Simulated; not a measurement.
# C4H2AlF: one molecule under many settings

How do the results and run time of C4H2AlF respond when the settings are drawn wide?

Method: the settings change from run to run; program: unnamed code, Gaussian basis.

### Step 1. The relaxed structure

The structure was relaxed beforehand with PBE0-D4 in a triple-zeta def2 set.

8 atoms, charge 0, spin multiplicity 1.

Atoms are counted from 1 here; the program's logs count them from 0.

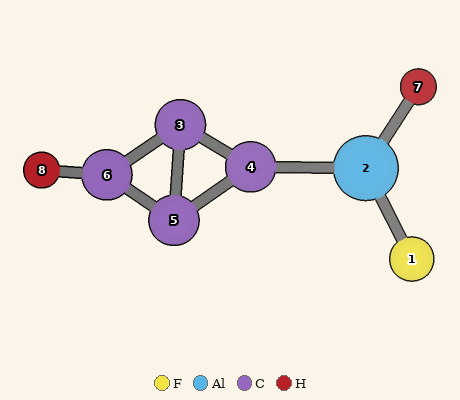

The structure; fluorine yellow, aluminium blue, carbon purple, hydrogen red; atoms are numbered from 1 in the order of the file.

### Step 2. wB97M-V/6-31G

Set apart from the defaults: atoms shaken by 0.08 Å, a point charge of 1.00 e beside it, the search for lower states set to light.

Contents of in.yaml:

```yaml
crystal:
  periodic: [false, false, false]
  atoms:
    - {symbol: F, position_ang: [-1.546517, -2.033940, -1.469545]}
    - {symbol: Al, position_ang: [-0.196482, -1.833370, -0.721710]}
    - {symbol: C, position_ang: [0.697191, 0.864491, 0.569421]}
    - {symbol: C, position_ang: [0.113550, -0.009069, 0.100118]}
    - {symbol: C, position_ang: [-0.694413, 1.163960, 0.219818]}
    - {symbol: C, position_ang: [0.287710, 1.939359, 0.925972]}
    - {symbol: H, position_ang: [0.880184, -2.967641, -0.960049]}
    - {symbol: H, position_ang: [0.286831, 2.885431, 1.326806]}
basis:
  gaussian: {orbitals: 6-31G, point_charges: [{charge: 1.00, position_ang: [4.240, 0.183, -0.231]}]}
hamiltonian: {xc: {name: wB97M-V}}
scf: {lower_state_search: light}
output: {forces: true}
```

Launch:

```sh
dft run in.yaml --threads 2 --pin off --events-out ev --progress --plain --max-ram 4352MiB
```

The program printed:

```text
Functional definition: wB97M-V
  name "wB97M-V"
  cite "Mardirossian & Head-Gordon, J. Chem. Phys. 144, 214110 (2016) doi:10.1063/1.4952647"
  cite "Becke, J. Chem. Phys. 107, 8554 (1997) doi:10.1063/1.475007"
  cite "Vydrov & Van Voorhis, J. Chem. Phys. 133, 244103 (2010) doi:10.1063/1.3521275"
  # Of w^i u^j: cxij and so on, Table III.
  parameter omega = 0.3/bohr
  parameter cx = 0.15
  parameter cx01 = 1.007
  parameter cx10 = 0.259
  parameter css00 = 0.443
  parameter css04 = -1.437
  parameter css10 = -4.535
  parameter css20 = -3.390
  parameter css43 = 4.278
  parameter cos00 = 1.000
  parameter cos10 = 1.358
  parameter cos20 = 2.924
  parameter cos21 = -8.812
  parameter cos60 = -1.390
  parameter cos61 = 9.142
  parameter b = 6.0
  parameter c = 0.01
  gx(w, u) = 1 - cx + cx01*u + cx10*w
  gss(w, u) = css00 + css04*u^4 + css10*w + css20*w^2 + css43*w^4*u^3
  gos(w, u) = cos00 + cos10*w + (cos20 + cos21*u)*w^2 + (cos60 + cos61*u)*w^6
  exchange = spin_sum(e_x_unif_sr(omega)*gx(b97_w, b97_u_x)) + cx*exact_x_sr(omega) + exact_x_lr(omega)
  correlation = spin_sum(e_c_pw_mod_same_spin*gss(b97_w, b97_u_same))
      + integral(e_c_pw_mod_opposite_spin*gos(b97_w_opposite, b97_u_opposite)) + vv10(b, c)
790 factors; integrals over basis functions are off by at most 2.0e-4 eV
283 factors; integrals over basis functions are off by at most 4.8e-6 eV
mean field evaluation 1: about -13474.7545 eV, gradient 4.8e1 eV
mean field evaluation 2: about -13475.4554 eV, gradient 4.9e1 eV
mean field evaluation 4: about -13479.8513 eV, gradient 1.7e0 eV
mean field evaluation 8: about -13479.9857 eV, gradient 2.1e-1 eV
mean field evaluation 16: about -13479.9865 eV, gradient 3.7e-3 eV
mean field -13479.98646390 eV, -495.3803654852 hartree, gradient 4.9e-5 eV, S^2 0.000000; 0 other end points of the search recorded, 0 dependent functions left out
the calculation of the forces begins
reference -13479.98651704 eV, -495.3803674383 hartree; 24, 24 occupied and 38, 38 virtual orbitals, 790 factors
Total energy: -13479.98651704 eV, -495.3803674383 hartree
Atom 0 at    -1.546517    -2.033940    -1.469545 Å, force    -5.163483    -0.711353    -2.635512 eV/Å
Atom 1 at    -0.196482    -1.833370    -0.721710 Å, force     5.125589     2.485552     3.084267 eV/Å
Atom 2 at     0.697191     0.864491     0.569421 Å, force    14.209466     2.968873     5.345519 eV/Å
Atom 3 at     0.113550    -0.009069     0.100118 Å, force    -7.679249   -21.480104   -10.754352 eV/Å
Atom 4 at    -0.694413     1.163960     0.219818 Å, force    -2.838061     2.677505     0.614496 eV/Å
Atom 5 at     0.287710     1.939359     0.925972 Å, force    -4.219995    12.467896     3.378439 eV/Å
Atom 6 at     0.880184    -2.967641    -0.960049 Å, force     0.217283     0.119622     0.286627 eV/Å
Atom 7 at     0.286831     2.885431     1.326806 Å, force     0.413625     1.469465     0.663671 eV/Å
Dipole moment:     0.102244     0.178727     0.319217 e Å
```

It took 9.5 s on 2 threads of Arm Neoverse V1, shared host.

Largest force 25.219 eV/Å, dipole 1.82 D.

### Step 3. CAM-B3LYP/STO-3G

This run has density fitting with cc-pVTZ-jkfit, finite nuclei, relativity set to none.

Contents of in.yaml:

```yaml
crystal:
  periodic: [false, false, false]
  atoms:
    - {symbol: F, position_ang: [-1.616113, -2.168190, -1.494580]}
    - {symbol: Al, position_ang: [-0.161014, -1.828940, -0.800855]}
    - {symbol: C, position_ang: [0.829536, 0.755293, 0.611332]}
    - {symbol: C, position_ang: [0.066831, -0.126898, -0.034481]}
    - {symbol: C, position_ang: [-0.601665, 1.209656, 0.243725]}
    - {symbol: C, position_ang: [0.206065, 2.032736, 0.882462]}
    - {symbol: H, position_ang: [0.972808, -2.912708, -0.798746]}
    - {symbol: H, position_ang: [0.395752, 2.981952, 1.335342]}
basis:
  gaussian: {orbitals: STO-3G, fitting: {mean_field: cc-pVTZ-jkfit}, nuclear_model: gaussian}
hamiltonian: {xc: {name: CAM-B3LYP}, pseudopotentials: {relativity: none}}
```

The command is unchanged.

The program printed:

```text
Functional definition: CAM-B3LYP
  name "CAM-B3LYP"
  cite "Yanai, Tew & Handy, Chem. Phys. Lett. 393, 51 (2004) doi:10.1016/j.cplett.2004.06.011"
  cite "Iikura, Tsuneda, Yanai & Hirao, J. Chem. Phys. 115, 3540 (2001) doi:10.1063/1.1383587"
  cite "Becke, Phys. Rev. A 38, 3098 (1988) doi:10.1103/PhysRevA.38.3098"
  cite "Lee, Yang & Parr, Phys. Rev. B 37, 785 (1988) doi:10.1103/PhysRevB.37.785"
  cite "Vosko, Wilk & Nusair, Can. J. Phys. 58, 1200 (1980) doi:10.1139/p80-159"
  parameter alpha = 0.19
  parameter beta = 0.46
  parameter omega = 0.33/bohr
  parameter ac = 0.81
  # Exact exchange under (alpha + beta erf(omega r))/r, Becke's under what is left of 1/r.
  exchange = (1 - alpha - beta)*b88_x + beta*b88_x_sr(omega) + alpha*exact_x + beta*exact_x_lr(omega)
  correlation = (1 - ac)*vwn5_c + ac*lyp_c
576 factors; integrals over basis functions are off by at most 8.7e-4 eV
576 factors; integrals over basis functions are off by at most 3.2e-7 eV
mean field evaluation 1: about -13310.6060 eV, gradient 2.4e1 eV
mean field evaluation 2: about -13311.0648 eV, gradient 2.5e1 eV
mean field evaluation 4: about -13312.9625 eV, gradient 2.3e0 eV
mean field evaluation 8: about -13312.9782 eV, gradient 6.2e-2 eV
mean field -13312.97824954 eV, -489.2429268098 hartree, gradient 3.4e-5 eV, S^2 0.000000; 0 other end points of the search recorded, 0 dependent functions left out
reference -13312.97833539 eV, -489.2429299648 hartree; 24, 24 occupied and 12, 12 virtual orbitals, 576 factors
Total energy: -13312.97833539 eV, -489.2429299648 hartree
```

Run time: 0.7 s. Hardware: 2 threads of Arm Neoverse V1, shared host.

### Step 4. rPW86-PBE/ANO-RCC-VTZP

Set apart from the defaults: finite nuclei, D3(BJ) dispersion.

in.yaml, as its differences from that of step 3:

```diff
@@ -12,3 +12,4 @@
 basis:
-  gaussian: {orbitals: STO-3G, fitting: {mean_field: cc-pVTZ-jkfit}, nuclear_model: gaussian}
-hamiltonian: {xc: {name: CAM-B3LYP}, pseudopotentials: {relativity: none}}
+  gaussian: {orbitals: ANO-RCC-VTZP, nuclear_model: gaussian}
+hamiltonian: {xc: {name: rPW86-PBE}, dispersion: d3bj}
+output: {forces: true}
```

Same command.

The program printed:

```text
Functional definition: rPW86-PBE
  name "rPW86-PBE"
  cite "Murray, Lee & Langreth, J. Chem. Theory Comput. 5, 2754 (2009) doi:10.1021/ct900365q"
  cite "Perdew, Burke & Ernzerhof, Phys. Rev. Lett. 77, 3865 (1996) doi:10.1103/PhysRevLett.77.3865"
  parent pbe
  exchange = rpw86_x
  correlation = pbe_c
1510 factors; their error is unknown
mean field evaluation 1: about -13520.0533 eV, gradient 7.3e1 eV
mean field evaluation 2: about -13485.8979 eV, gradient 1.4e2 eV
mean field evaluation 4: about -13530.3090 eV, gradient 2.1e1 eV
mean field evaluation 8: about -13531.3833 eV, gradient 5.5e-1 eV
mean field evaluation 16: about -13531.3401 eV, gradient 8.4e-4 eV
mean field -13531.34008254 eV, -497.2675761618 hartree, gradient 2.0e-5 eV, S^2 0.000000; 0 other end points of the search recorded, 0 dependent functions left out
the calculation of the forces begins
reference -13531.34023096 eV, -497.2675816160 hartree; 24, 24 occupied and 188, 188 virtual orbitals, 1510 factors
Total energy: -13531.50663490 eV, -497.2736968478 hartree
Relativity: scalar
Atom 0 at    -1.616113    -2.168190    -1.494580 Å, force    -0.789873    -0.191430    -0.379208 eV/Å
Atom 1 at    -0.161014    -1.828940    -0.800855 Å, force     0.771944     0.019862     0.303102 eV/Å
Atom 2 at     0.829536     0.755293     0.611332 Å, force     0.698911    -0.187319     0.191583 eV/Å
Atom 3 at     0.066831    -0.126898    -0.034481 Å, force    -0.079731    -0.360989    -0.172622 eV/Å
Atom 4 at    -0.601665     1.209656     0.243725 Å, force    -0.695141     0.098220    -0.229150 eV/Å
Atom 5 at     0.206065     2.032736     0.882462 Å, force     0.102813     0.577492     0.271659 eV/Å
Atom 6 at     0.972808    -2.912708    -0.798746 Å, force    -0.003384    -0.006653    -0.003690 eV/Å
Atom 7 at     0.395752     2.981952     1.335342 Å, force    -0.005539     0.050818     0.018326 eV/Å
Dipole moment:     0.291111     0.357205     0.254887 e Å
```

Run time: 16 s. Hardware: 2 threads of Arm Neoverse V1, shared host.

Largest force 0.897 eV/Å, dipole 2.53 D.

### Step 5. PBE0/def2-mTZVP

Options: charge -1, multiplicity 2, D4 dispersion.

in.yaml, as its differences from that of step 4:

```diff
@@ -12,4 +12,5 @@
 basis:
-  gaussian: {orbitals: ANO-RCC-VTZP, nuclear_model: gaussian}
-hamiltonian: {xc: {name: rPW86-PBE}, dispersion: d3bj}
-output: {forces: true}
+  gaussian: {orbitals: def2-mTZVP}
+total_charge: -1
+magnetization: {spin_polarized: true, initial_magnetization: 1}
+hamiltonian: {xc: {name: PBE0}, dispersion: d4}
```

Launched as before.

The program printed:

```text
Functional definition: PBE0
  name "PBE0"
  cite "Adamo & Barone, J. Chem. Phys. 110, 6158 (1999) doi:10.1063/1.478522"
  cite "Perdew, Burke & Ernzerhof, Phys. Rev. Lett. 77, 3865 (1996) doi:10.1103/PhysRevLett.77.3865"
  parent pbe
  parameter a = 0.25
  parameter kappa = 0.804
  parameter beta = 0.06672455060314922
  exchange = (1 - a)*pbe_x(kappa = kappa, mu = beta*pi^2/3) + a*exact_x
  correlation = pbe_c(beta = beta)
1218 factors; their error is unknown
mean field evaluation 1: about -13476.5494 eV, gradient 3.1e1 eV
mean field evaluation 2: about -13446.0720 eV, gradient 6.7e1 eV
mean field evaluation 4: about -13481.8074 eV, gradient 6.9e0 eV
mean field evaluation 8: about -13482.0593 eV, gradient 5.7e-1 eV
mean field evaluation 16: about -13482.1389 eV, gradient 1.5e-2 eV
mean field evaluation 32: about -13481.9567 eV, gradient 1.6e0 eV
mean field -13482.13887335 eV, -495.4594650738 hartree, gradient 3.2e-5 eV, S^2 0.786942; 4 other end points of the search recorded, 0 dependent functions left out
reference -13482.13890848 eV, -495.4594663647 hartree; 25, 24 occupied and 98, 99 virtual orbitals, 1218 factors
Total energy: -13482.31087043 eV, -495.4657858499 hartree
```

Wall time 6.5 s (2 threads of Arm Neoverse V1, shared host).

⟨S²⟩ 0.787.

### Step 6. PBEsol/def2-TZVP

This run has atoms shaken by 0.03 Å, density fitting with cc-pVTZ-jkfit, D4 dispersion, the search for lower states set to full.

Contents of in.yaml:

```yaml
crystal:
  periodic: [false, false, false]
  atoms:
    - {symbol: F, position_ang: [-1.610149, -2.180060, -1.539062]}
    - {symbol: Al, position_ang: [-0.191318, -1.742143, -0.826646]}
    - {symbol: C, position_ang: [0.776748, 0.744066, 0.684105]}
    - {symbol: C, position_ang: [0.050186, -0.062027, -0.086755]}
    - {symbol: C, position_ang: [-0.621146, 1.159978, 0.274481]}
    - {symbol: C, position_ang: [0.194830, 2.006893, 0.894074]}
    - {symbol: H, position_ang: [1.020674, -2.947508, -0.767757]}
    - {symbol: H, position_ang: [0.429279, 2.967401, 1.386772]}
basis:
  gaussian: {orbitals: def2-TZVP, fitting: {mean_field: cc-pVTZ-jkfit}}
hamiltonian: {xc: {name: PBEsol}, dispersion: d4}
scf: {lower_state_search: full}
output: {forces: true}
```

Launched as before.

The program printed:

```text
Functional definition: PBEsol
  name "PBEsol"
  cite "Perdew et al., Phys. Rev. Lett. 100, 136406 (2008) doi:10.1103/PhysRevLett.100.136406"
  cite "Perdew, Burke & Ernzerhof, Phys. Rev. Lett. 77, 3865 (1996) doi:10.1103/PhysRevLett.77.3865"
  parent pbesol
  exchange = pbesol_x
  correlation = pbesol_c
576 factors; integrals over basis functions are off by at most 8.4e-1 eV
mean field evaluation 1: about -13430.9247 eV, gradient 7.3e1 eV
mean field evaluation 2: about -13430.9239 eV, gradient 7.3e1 eV
mean field evaluation 4: about -13441.6081 eV, gradient 1.7e1 eV
mean field evaluation 8: about -13442.6809 eV, gradient 1.1e0 eV
mean field evaluation 16: about -13442.6839 eV, gradient 9.1e-5 eV
mean field -13442.68394220 eV, -494.0095230976 hartree, gradient 2.4e-5 eV, S^2 0.000000; 1 other end points of the search recorded, 0 dependent functions left out
the calculation of the forces begins
reference -13442.68398599 eV, -494.0095247068 hartree; 24, 24 occupied and 180, 180 virtual orbitals, 576 factors
Total energy: -13442.74448853 eV, -494.0117481339 hartree
Atom 0 at    -1.610149    -2.180060    -1.539062 Å, force    -0.324369     0.066960    -0.152518 eV/Å
Atom 1 at    -0.191318    -1.742143    -0.826646 Å, force     1.246933    -1.620159     0.038935 eV/Å
Atom 2 at     0.776748     0.744066     0.684105 Å, force     1.376016     0.155508    -0.034378 eV/Å
Atom 3 at     0.050186    -0.062027    -0.086755 Å, force    -0.610860    -2.451036    -0.687808 eV/Å
Atom 4 at    -0.621146     1.159978     0.274481 Å, force    -0.618068     1.199963    -0.409261 eV/Å
Atom 5 at     0.194830     2.006893     0.894074 Å, force     0.276437     2.435601     1.627543 eV/Å
Atom 6 at     1.020674    -2.947508    -0.767757 Å, force    -0.869254     0.948499    -0.063573 eV/Å
Atom 7 at     0.429279     2.967401     1.386772 Å, force    -0.476835    -0.735336    -0.318941 eV/Å
Dipole moment:     0.221929     0.503166     0.293847 e Å
```

It took 3.3 s on 2 threads of Arm Neoverse V1, shared host.

Largest force 2.942 eV/Å, dipole 2.99 D.

### Step 7. BHLYP/cc-pVTZ

Options: unrestricted orbitals, relativity set to none.

Contents of in.yaml:

```yaml
crystal:
  periodic: [false, false, false]
  atoms:
    - {symbol: F, position_ang: [-1.616113, -2.168190, -1.494580]}
    - {symbol: Al, position_ang: [-0.161014, -1.828940, -0.800855]}
    - {symbol: C, position_ang: [0.829536, 0.755293, 0.611332]}
    - {symbol: C, position_ang: [0.066831, -0.126898, -0.034481]}
    - {symbol: C, position_ang: [-0.601665, 1.209656, 0.243725]}
    - {symbol: C, position_ang: [0.206065, 2.032736, 0.882462]}
    - {symbol: H, position_ang: [0.972808, -2.912708, -0.798746]}
    - {symbol: H, position_ang: [0.395752, 2.981952, 1.335342]}
basis:
  gaussian: {orbitals: cc-pVTZ}
magnetization: {spin_polarized: true, initial_magnetization: 0}
hamiltonian: {xc: {name: BHLYP}, pseudopotentials: {relativity: none}}
output: {forces: true}
```

The command is unchanged.

The program printed:

```text
Functional definition: BHLYP
  name "BHLYP"
  cite "Becke, J. Chem. Phys. 98, 1372 (1993) doi:10.1063/1.464304"
  cite "Becke, Phys. Rev. A 38, 3098 (1988) doi:10.1103/PhysRevA.38.3098"
  cite "Lee, Yang & Parr, Phys. Rev. B 37, 785 (1988) doi:10.1103/PhysRevB.37.785"
  parameter a = 0.5
  exchange = (1 - a)*b88_x + a*exact_x
  correlation = lyp_c
1366 factors; their error is unknown
mean field evaluation 1: about -13484.3136 eV, gradient 3.6e1 eV
mean field evaluation 2: about -13484.5863 eV, gradient 3.8e1 eV
mean field evaluation 4: about -13489.3675 eV, gradient 1.6e0 eV
mean field evaluation 8: about -13489.3791 eV, gradient 1.7e-1 eV
mean field evaluation 16: about -13489.4465 eV, gradient 2.4e-4 eV
mean field -13489.44653966 eV, -495.7280168573 hartree, gradient 2.1e-5 eV, S^2 0.000000; 0 other end points of the search recorded, 0 dependent functions left out
the calculation of the forces begins
reference -13489.44672805 eV, -495.7280237805 hartree; 24, 24 occupied and 188, 188 virtual orbitals, 1366 factors
Total energy: -13489.44672805 eV, -495.7280237805 hartree
Atom 0 at    -1.616113    -2.168190    -1.494580 Å, force     0.044305     0.001853     0.018086 eV/Å
Atom 1 at    -0.161014    -1.828940    -0.800855 Å, force     0.095337    -0.041563     0.018647 eV/Å
Atom 2 at     0.829536     0.755293     0.611332 Å, force    -0.430459    -0.120901    -0.216094 eV/Å
Atom 3 at     0.066831    -0.126898    -0.034481 Å, force     0.344969     0.266236     0.242137 eV/Å
Atom 4 at    -0.601665     1.209656     0.243725 Å, force     0.400400     0.427247     0.322143 eV/Å
Atom 5 at     0.206065     2.032736     0.882462 Å, force    -0.265447    -0.302453    -0.220388 eV/Å
Atom 6 at     0.972808    -2.912708    -0.798746 Å, force    -0.142897     0.126922    -0.003782 eV/Å
Atom 7 at     0.395752     2.981952     1.335342 Å, force    -0.046208    -0.357342    -0.160749 eV/Å
Dipole moment:     0.304731     0.333491     0.250728 e Å
```

Wall time 10 s (2 threads of Arm Neoverse V1, shared host); peak memory 0.66 GiB.

Largest force 0.668 eV/Å, dipole 2.48 D, ⟨S²⟩ 0.000.

### Step 8. wB97X-V/ANO-RCC-VTZP

in.yaml, as its differences from that of step 7:

```diff
@@ -12,5 +12,4 @@
 basis:
-  gaussian: {orbitals: cc-pVTZ}
-magnetization: {spin_polarized: true, initial_magnetization: 0}
-hamiltonian: {xc: {name: BHLYP}, pseudopotentials: {relativity: none}}
+  gaussian: {orbitals: ANO-RCC-VTZP}
+hamiltonian: {xc: {name: wB97X-V}}
 output: {forces: true}
```

Launched as before.

The program printed:

```text
Functional definition: wB97X-V
  name "wB97X-V"
  cite "Mardirossian & Head-Gordon, Phys. Chem. Chem. Phys. 16, 9904 (2014) doi:10.1039/C3CP54374A"
  cite "Becke, J. Chem. Phys. 107, 8554 (1997) doi:10.1063/1.475007"
  cite "Vydrov & Van Voorhis, J. Chem. Phys. 133, 244103 (2010) doi:10.1063/1.3521275"
  parameter omega = 0.3/bohr
  parameter cx = 0.167
  parameter cx1 = 0.603
  parameter cx2 = 1.194
  parameter css0 = 0.556
  parameter css1 = -0.257
  parameter cos0 = 1.219
  parameter cos1 = -1.850
  parameter b = 6.0
  parameter c = 0.01
  exchange = spin_sum(e_x_unif_sr(omega)*poly(b97_u_x, 1 - cx, cx1, cx2)) + cx*exact_x_sr(omega) + exact_x_lr(omega)
  correlation = spin_sum(e_c_pw_same_spin*poly(b97_u_same, css0, css1))
      + integral(e_c_pw_opposite_spin*poly(b97_u_opposite, cos0, cos1)) + vv10(b, c)
1531 factors; their error is unknown
354 factors; integrals over basis functions are off by at most 1.6e-5 eV
mean field evaluation 1: about -13502.2622 eV, gradient 4.7e1 eV
mean field evaluation 2: about -13503.1675 eV, gradient 4.8e1 eV
mean field evaluation 4: about -13506.4671 eV, gradient 1.8e0 eV
mean field evaluation 8: about -13506.4788 eV, gradient 7.2e-2 eV
mean field evaluation 16: about -13506.4573 eV, gradient 1.3e-3 eV
mean field -13506.45727413 eV, -496.3531498188 hartree, gradient 4.9e-5 eV, S^2 0.000000; 0 other end points of the search recorded, 0 dependent functions left out
the calculation of the forces begins
reference -13506.45727104 eV, -496.3531497053 hartree; 24, 24 occupied and 188, 188 virtual orbitals, 1531 factors
Total energy: -13506.45727104 eV, -496.3531497053 hartree
Relativity: scalar
Atom 0 at    -1.616113    -2.168190    -1.494580 Å, force    -0.333851    -0.079639    -0.159537 eV/Å
Atom 1 at    -0.161014    -1.828940    -0.800855 Å, force     0.374222    -0.013029     0.137148 eV/Å
Atom 2 at     0.829536     0.755293     0.611332 Å, force     0.007687    -0.156495    -0.061821 eV/Å
Atom 3 at     0.066831    -0.126898    -0.034481 Å, force     0.146759    -0.122610     0.010048 eV/Å
Atom 4 at    -0.601665     1.209656     0.243725 Å, force    -0.013689     0.265353     0.098777 eV/Å
Atom 5 at     0.206065     2.032736     0.882462 Å, force    -0.145986     0.073240    -0.024739 eV/Å
Atom 6 at     0.972808    -2.912708    -0.798746 Å, force    -0.045915     0.030839    -0.004944 eV/Å
Atom 7 at     0.395752     2.981952     1.335342 Å, force     0.010773     0.002340     0.005069 eV/Å
Dipole moment:     0.301433     0.321987     0.244851 e Å
```

Wall time 29 s (2 threads of Arm Neoverse V1, shared host); peak memory 0.93 GiB.

Largest force 0.399 eV/Å, dipole 2.42 D.

[end of part 1 of 2]
